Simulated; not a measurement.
# BaZrO3: what the settings do to the optical spectrum

How far do the settings move the optical read-outs of BaZrO3?

Program: an electronic-structure code. Level of theory: DFT, PBE, plane-wave PAW, default files, scalar-relativistic, independent-particle optical response without local fields. Results are calculated unless marked as measured.

## 1. Starting point

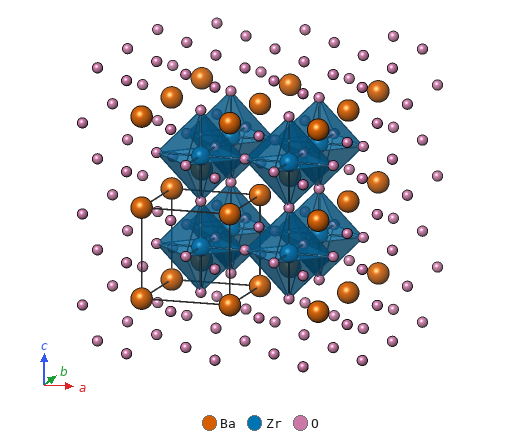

Start, viewed slightly off an axis; barium orange, zirconium blue, oxygen pink. 2×2×2 cells are drawn. Some periodic images of atoms are drawn too.

## 2. Spectrum

The spectrum is a sum over vertical transitions between filled and empty bands at the fixed density, so many empty bands are needed.

Contents of input.yaml:

```yaml
crystal:
  lattice:
    - [4.19134, 0.0, 0.0]
    - [0.0, 4.19134, 0.0]
    - [0.0, 0.0, 4.19134]
  atoms:
    - { symbol: Ba, position: [0.0, 0.0, 0.0] }
    - { symbol: Zr, position: [0.5, 0.5, 0.5] }
    - { symbol: O, position: [0.5, 0.5, 0.0] }
    - { symbol: O, position: [0.5, 0.0, 0.5] }
    - { symbol: O, position: [0.0, 0.5, 0.5] }
kpoints:
  mp_grid: { grid: [5, 5, 5] }
scf:
  occupations: { method: fixed }
hamiltonian:
  xc: pbe
  pseudopotentials: { kind: paw }
output:
  optics:
    e_range: [0, 25]
    de: 0.05
    sigma: 0.1
    nscf_kmesh: { grid: [6, 6, 6] }
    bands: auto
```

On the command line:

```
dft run input.yaml --threads 2 --pin off --max-ram 5120MiB --backend cpu --events-out ev --progress --plain --runs-dir out
```

Numbers of over 12 decimals in the logs are rounded to 6 here.

Log:

```text
[...]
Crystal: 5 atoms, lattice volume = 73.631 Å³
Basis set: ecut = 420 eV, 1419 PW (Γ)
Bands: 25, of which v1, the nominal top of the filled ones, is band 20 counted from 1 (19 counted from 0)
[...]
Space group: Pm-3m (ITA 221), of the structure as read, at distance tolerance 4.2e-5 Å
k-points: 10 of 125
[...]
preconditioner: auto → Resta (q_TF=auto, 2.464 Å⁻¹)  ε∞=3.7  [insulator: Δε(μ)=3.333 eV  Ē_g=16.142 eV  n_scr=18 (ndim 8)  ℏωp=26.7 eV  f_vac=0.000  ε∞_Penn≈3.7]
[...]
SCF 1 converged in 10 iterations: F = -11844.669869 eV  dr2 = 7.91e-14
[...]
SCF converged after 10 iterations
Free energy (F): -11844.669869 eV
[...]
Fermi energy:    9.724840 eV
[...]
(head of the table of spectra)
# eps_inf(xx yy zz) = 4.985678 4.985678 4.985678
# eps_inf_bands = all
# eps_inf_summed_bands(xx yy zz) = 4.961827 4.961827 4.961827
# eps_inf_completed(xx yy zz) = 4.985678 4.985678 4.985678
# k_sum = mesh_cells
# eps2_relative_error = 0.0008
# eps_inf_relative_error = 0.0037
# f_sum_n_eff(xx yy zz) = 32.657594 32.657594 32.657594 of n_electrons = 40.000000
# f_sum_n_eff_momentum_only(xx yy zz) = 29.435568 29.435568 29.435568
# n_bands = 89
# n_bands_set_by = photon_energy
# valid_up_to_ev = 42.443046
# evaluated_top_ev = 93.850000
# all_electron_strengths = true
# band_completion = completed
# lanczos_steps = 8
# wanted_up_to_ev = 37.900000
# change_inside_cells = 0.0004 (estimated)
```

The job ended after 49 s (2 threads of Arm Neoverse V1, shared host; peak memory 0.93 GiB; 96 s of CPU time).

This step gave:

* electronic dielectric constant ε∞, mean over x, y and z (by symmetry where fewer were run): 4.986
* absorption onset, first axis (α over 10⁴ cm⁻¹, or the direct gap if that lies higher): 3.490 eV
* main peak of Im epsilon, first axis: 6.288 eV
* photocurrent from vertical transitions in a film 500 nm thick on a perfect mirror (two passes), AM1.5G, no front reflection, all carriers collected: 0.4452 mA/cm²
* least direct gap on the mesh: 3.435 eV
* bands summed: 89
* spectra valid up to: 42.44 eV
* program's estimate of the k-sum error in Im epsilon: 0.08 %
* electrons in the f-sum: 32.66

The Im ε, any direction has structure finer than the step of the table below, so its rows give means over 1 eV, whole bins alone (the curve runs from 0 to 25 eV). Peaks (eV: height): 6.3: 9.44, 8.0: 8.03, 9.4: 7.19, 19.0: 4.70.

Im ε, any direction against photon energy; means over each step:

```csv
photon energy (eV),"Im ε, any direction"
2,0
3,0.0113
4,1.05
5,3.62
6,6.78
7,3.37
8,5.89
9,5.38
10,5.56
11,2.76
12,1.39
13,0.927
14,0.902
15,0.730
16,1.86
17,2.85
18,3.68
19,3.34
20,1.39
21,1.59
22,1.03
23,0.638
24,0.491
```

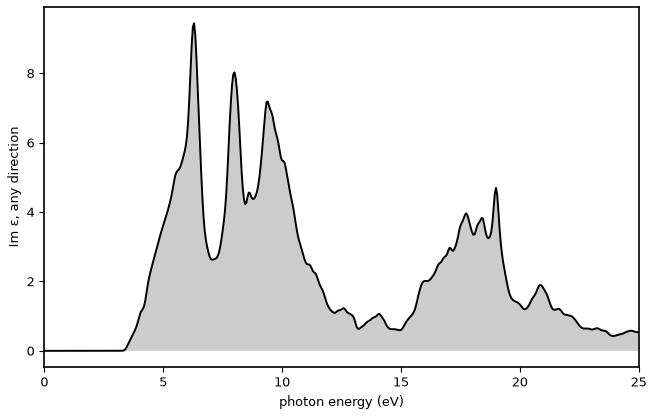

Im ε, any direction against photon energy.

## 3. Coarser mesh, 2×2×2

The spectrum is a sum over the zone, so the mesh is the first thing to converge.

Changes to input.yaml since step 2:

```diff
@@ -23,3 +23,3 @@
     sigma: 0.1
-    nscf_kmesh: { grid: [6, 6, 6] }
+    nscf_kmesh: { grid: [2, 2, 2] }
     bands: auto
```

Log:

```text
[...]
Crystal: 5 atoms, lattice volume = 73.631 Å³
Basis set: ecut = 420 eV, 1419 PW (Γ)
Bands: 25, of which v1, the nominal top of the filled ones, is band 20 counted from 1 (19 counted from 0)
[...]
k-points: 10 of 125
[...]
SCF 1 converged in 10 iterations: F = -11844.669869 eV  dr2 = 7.91e-14
[...]
SCF converged after 10 iterations
Free energy (F): -11844.669869 eV
[...]
Fermi energy:    9.724840 eV
[...]
(head of the table of spectra)
# eps_inf(xx yy zz) = 4.989842 4.989842 4.989842
# eps_inf_bands = all
# eps_inf_summed_bands(xx yy zz) = 4.974486 4.974486 4.974486
# eps_inf_completed(xx yy zz) = 4.989842 4.989842 4.989842
# k_sum = mesh_cells
# eps2_relative_error = 0.0099
# eps_inf_relative_error = 0.0039
# f_sum_n_eff(xx yy zz) = 34.130489 34.130489 34.130489 of n_electrons = 40.000000
# f_sum_n_eff_momentum_only(xx yy zz) = 30.349906 30.349906 30.349906
# n_bands = 108
# n_bands_set_by = photon_energy
# valid_up_to_ev = 48.416142
# evaluated_top_ev = 104.900000
# all_electron_strengths = true
# band_completion = completed
# lanczos_steps = 7
# wanted_up_to_ev = 37.900000
# change_inside_cells = 0.0023 (estimated)
```

Wall time 27 s (2 threads); peak memory 0.66 GiB; 52 s of CPU time.

Numbers from this step:

```
electronic dielectric constant ε∞, mean over x, y and z (by symmetry where fewer were run)                                                          : 4.990
absorption onset, first axis (α over 10⁴ cm⁻¹, or the direct gap if that lies higher)                                                               : 3.481 eV
main peak of Im epsilon, first axis                                                                                                                 : 6.285 eV
photocurrent from vertical transitions in a film 500 nm thick on a perfect mirror (two passes), AM1.5G, no front reflection, all carriers collected : 0.4512 mA/cm²
bands summed                                                                                                                                        : 108
spectra valid up to                                                                                                                                 : 48.42 eV
program's estimate of the k-sum error in Im epsilon                                                                                                 : 0.99 %
electrons in the f-sum                                                                                                                              : 34.13
```

The Im ε has structure finer than the step of the table below, so its rows give means over 1 eV, whole bins alone (the curve runs from 0 to 25 eV). Peaks (eV: height): base run 6.3: 9.44, 8.0: 8.03, 9.4: 7.19, 19.0: 4.70; coarser mesh, 2×2×2 6.3: 9.37, 8.0: 7.86, 9.4: 7.20, 19.0: 4.71.

The runs together. Table of Im ε by photon energy; means over each step:

```csv
photon energy (eV),base run,"coarser mesh, 2×2×2"
2,0,0
3,0.0113,0.0125
4,1.05,1.05
5,3.62,3.63
6,6.78,6.77
7,3.37,3.38
8,5.89,5.85
9,5.38,5.44
10,5.56,5.55
11,2.76,2.75
12,1.39,1.40
13,0.927,0.931
14,0.902,0.893
15,0.730,0.737
16,1.86,1.85
17,2.85,2.87
18,3.68,3.69
19,3.34,3.34
20,1.39,1.40
21,1.59,1.59
22,1.03,1.03
23,0.638,0.637
24,0.491,0.495
```

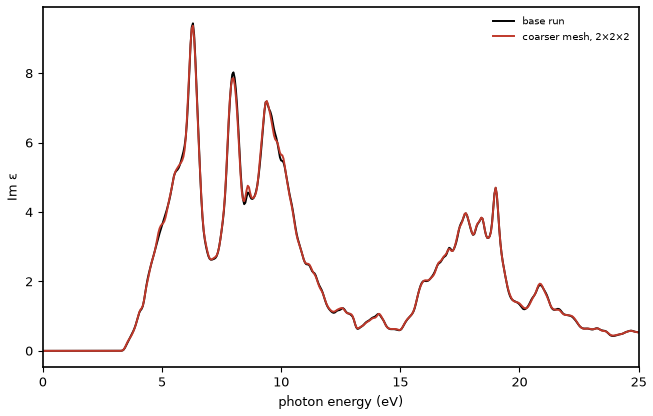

Im ε, plotted against photon energy.

ε∞ stays at 4.99, the least direct gap stays at 3.43 eV, the onset goes from 3.49 to 3.48 eV and the main peak hardly moves (6.288 to 6.285 eV), in 55 % of the base run's time.

## 4. Functional r2SCAN

r2SCAN is a meta-GGA; through the kinetic-energy density it tends to open gaps somewhat over a GGA.

This step: DFT, r2SCAN, plane-wave PAW, default files, scalar-relativistic, independent-particle optical response without local fields.

Changes to input.yaml since step 3:

```diff
@@ -16,3 +16,3 @@
 hamiltonian:
-  xc: pbe
+  xc: r2scan
   pseudopotentials: { kind: paw }
@@ -23,3 +23,3 @@
     sigma: 0.1
-    nscf_kmesh: { grid: [2, 2, 2] }
+    nscf_kmesh: { grid: [6, 6, 6] }
     bands: auto
```

Log:

```text
[...]
Crystal: 5 atoms, lattice volume = 73.631 Å³
Basis set: ecut = 500 eV, 1863 PW (Γ), exchange–correlation on 128×128×128 points (64 copies of the dense FFT grid, shifted against one another)
Bands: 25, of which v1, the nominal top of the filled ones, is band 20 counted from 1 (19 counted from 0)
[...]
k-points: 10 of 125
[...]
SCF 1 converged in 9 iterations: F = -11875.418866 eV  dr2 = 3.60e-12
[...]
SCF converged after 9 iterations
Free energy (F): -11875.418866 eV
[...]
Fermi energy:    9.413731 eV
[...]
(head of the table of spectra)
# eps_inf(xx yy zz) = 4.492079 4.492079 4.492079
# eps_inf_bands = all
# eps_inf_summed_bands(xx yy zz) = 4.469075 4.469075 4.469075
# eps_inf_completed(xx yy zz) = 4.492079 4.492079 4.492079
# k_sum = mesh_cells
# eps2_relative_error = 0.0008
# eps_inf_relative_error = 0.0038
# f_sum_n_eff(xx yy zz) = 34.151976 34.151976 34.151976 of n_electrons = 40.000000
# f_sum_n_eff_momentum_only(xx yy zz) = 28.187766 28.187766 28.187766
# n_bands = 89
# n_bands_set_by = photon_energy
# valid_up_to_ev = 44.302194
# evaluated_top_ev = 97.200000
# all_electron_strengths = true
# band_completion = completed
# lanczos_steps = 6
# wanted_up_to_ev = 35.579620
# change_inside_cells = 0.0004 (estimated)
```

It took 64 s on 2 threads; peak memory 1.1 GiB; 2.1 min of CPU time.

Numbers from this step:

| Property | Result |
| --- | --- |
| electronic dielectric constant ε∞, mean over x, y and z (by symmetry where fewer were run) | 4.492 |
| absorption onset, first axis (α over 10⁴ cm⁻¹, or the direct gap if that lies higher) | 4.027 eV |
| main peak of Im epsilon, first axis | 6.855 eV |
| least direct gap on the mesh | 3.973 eV |
| bands summed | 89 |
| spectra valid up to | 44.30 eV |
| program's estimate of the k-sum error in Im epsilon | 0.08 % |
| electrons in the f-sum | 34.15 |

The Im ε has structure finer than the step of the table below, so its rows give means over 1 eV, whole bins alone (the curve runs from 0 to 25 eV). Peaks (eV: height): base run 6.3: 9.44, 8.0: 8.03, 9.4: 7.19, 19.0: 4.70; functional r2SCAN 6.8: 8.54, 8.7: 7.72, 10.0: 6.87, 19.9: 4.82.

The runs together. The Im ε by photon energy; means over each step:

```csv
photon energy (eV),base run,functional r2SCAN
2,0,0
3,0.0113,0
4,1.05,0.200
5,3.62,1.94
6,6.78,4.28
7,3.37,5.48
8,5.89,3.26
9,5.38,5.37
10,5.56,5.77
11,2.76,4.14
12,1.39,2.12
13,0.927,1.08
14,0.902,0.781
15,0.730,0.843
16,1.86,0.795
17,2.85,1.88
18,3.68,2.82
19,3.34,3.71
20,1.39,3.22
21,1.59,1.25
22,1.03,1.49
23,0.638,1.09
24,0.491,0.709
```

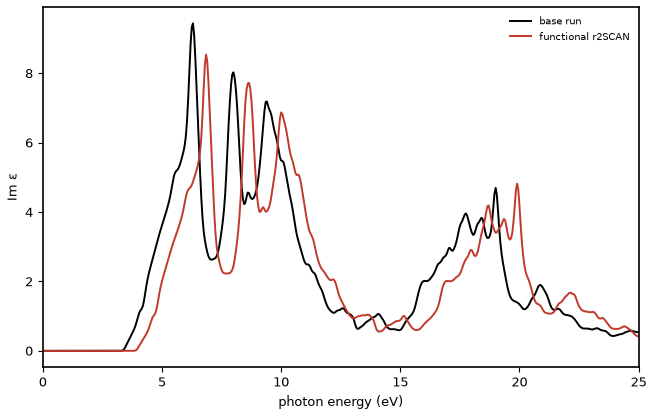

Im ε against photon energy.

ε∞ goes from 4.99 to 4.49, the least direct gap goes from 3.43 to 3.97 eV, the onset goes from 3.49 to 4.03 eV and the main peak goes from 6.29 to 6.86 eV, at 1.3 times the base run's time.

## 5. Static response on the run's mesh, 4×4×4

Perturbation theory gives the static response with local fields and the functional's kernel, and it needs no empty bands.

This step: DFT, PBE, plane-wave PAW, default files, scalar-relativistic, static field response by perturbation theory with local fields.

input.yaml, the sections that differ from step 4:

```yaml
kpoints:
  mp_grid: { grid: [4, 4, 4] }
hamiltonian:
  xc: pbe
  pseudopotentials: { kind: paw }
dielectric:
  field_mesh: kpoints
# crystal, scf: as in step 4
# output: removed
```

Log:

```text
[...]
Crystal: 5 atoms, lattice volume = 73.631 Å³
Basis set: ecut = 420 eV, 1419 PW (Γ), exchange–correlation on 60×60×60 points (8 copies of the dense FFT grid, shifted against one another)
Bands: 25, of which v1, the nominal top of the filled ones, is band 20 counted from 1 (19 counted from 0)
[...]
k-points: 18 of 64 (irreducible under 8 space group operations, time reversal used)
[...]
SCF 1 converged in 8 iterations: F = -11844.660766 eV  dr2 = 1.80e-11
[...]
DFPT response loops at Γ: preconditioner auto → none (the input reference at scf.mixing.eps_inf says where Resta's filter doesn't serve); β = 0.50; Broyden in place of MSR1
[...]
SCF converged after 8 iterations
Free energy (F): -11844.660766 eV
[...]
Fermi energy:    9.832854 eV
[...]
ε∞ (high-frequency dielectric tensor):
[...]
```

Run time: 6.8 s. Hardware: 2 threads; peak memory 0.44 GiB; 13 s of CPU time.

Numbers from this step:

```
electronic dielectric constant ε∞, mean over x, y and z (by symmetry where fewer were run) : 4.828
```

ε∞ with local fields:

```
4.83 0.00 0.00
0.00 4.83 0.00
0.00 0.00 4.83
```

Diagonal elements. Born, by row:

```csv
atom,Z*xx (e),Z*yy (e),Z*zz (e)
Ba1,2.756,2.756,2.756
Zr2,6.14,6.14,6.14
O3,-2.026,-2.026,-4.843
O4,-2.026,-4.843,-2.026
O5,-4.843,-2.026,-2.026
```

Mean Born charges are Ba +2.76, Zr +6.14 and O -2.97, against formal valences of +2, +4 and -2. That of Zr exceeds its valence by 53 %, the mark of charge moving along hybridised bonds as the atoms shift.

## 6. Sum at the mesh points, shifted, 6×6×6

How good is the plain sum over mesh points?

This step: DFT, PBE, plane-wave PAW, default files, scalar-relativistic, independent-particle optical response without local fields.

input.yaml, the sections that differ from step 5:

```yaml
kpoints:
  mp_grid: { grid: [5, 5, 5] }
output:
  optics:
    e_range: [0, 25]
    de: 0.05
    sigma: 0.1
    nscf_kmesh: { grid: [6, 6, 6], shift: [0.5, 0.5, 0.5] }
    kdotp_interpolation: "off"
    bands: auto
# crystal, scf, hamiltonian: as in step 5
# dielectric: removed
```

Log:

```text
[...]
Crystal: 5 atoms, lattice volume = 73.631 Å³
Basis set: ecut = 420 eV, 1419 PW (Γ)
Bands: 25, of which v1, the nominal top of the filled ones, is band 20 counted from 1 (19 counted from 0)
[...]
k-points: 10 of 125
[...]
SCF 1 converged in 10 iterations: F = -11844.669869 eV  dr2 = 7.91e-14
[...]
SCF converged after 10 iterations
Free energy (F): -11844.669869 eV
[...]
Fermi energy:    9.724840 eV
[...]
(head of the table of spectra)
# eps_inf(xx yy zz) = 4.978240 4.978240 4.978240
# eps_inf_bands = all
# eps_inf_summed_bands(xx yy zz) = 4.952900 4.952900 4.952900
# eps_inf_completed(xx yy zz) = 4.978240 4.978240 4.978240
# k_sum = mesh_points (output.optics.kdotp_interpolation: off)
# eps_inf_relative_error = 0.0072
# f_sum_n_eff(xx yy zz) = 32.462388 32.462388 32.462388 of n_electrons = 40.000000
# f_sum_n_eff_momentum_only(xx yy zz) = 29.307477 29.307477 29.307477
# n_bands = 87
# n_bands_set_by = photon_energy
# valid_up_to_ev = 42.442619
# evaluated_top_ev = 92.950000
# all_electron_strengths = true
# band_completion = completed
# lanczos_steps = 8
# wanted_up_to_ev = 35.579620
```

The job ended after 7.3 s (2 threads; peak memory 0.36 GiB; 14 s of CPU time).

Read-outs, printed or worked out from the files:

- electronic dielectric constant ε∞, mean over x, y and z (by symmetry where fewer were run): 4.978
- least direct gap on the mesh: 3.930 eV
- bands summed: 87
- spectra valid up to: 42.44 eV
- electrons in the f-sum: 32.46

The sum runs over mesh points 0.25 Å⁻¹ apart with no interpolation, so peaks are partly noise of the mesh and static values carry its error.

[end of part 1 of 2]

[Logs are printed without paths, hosts, clocks, repeated set-up lines and the standing remarks that a program may print on its own settings, such as how far it seeks lower states.]

[Hosts, paths, dates, database ids (printed as entryN), source tags and the programs' standing remarks are cut or masked in the printed files.]
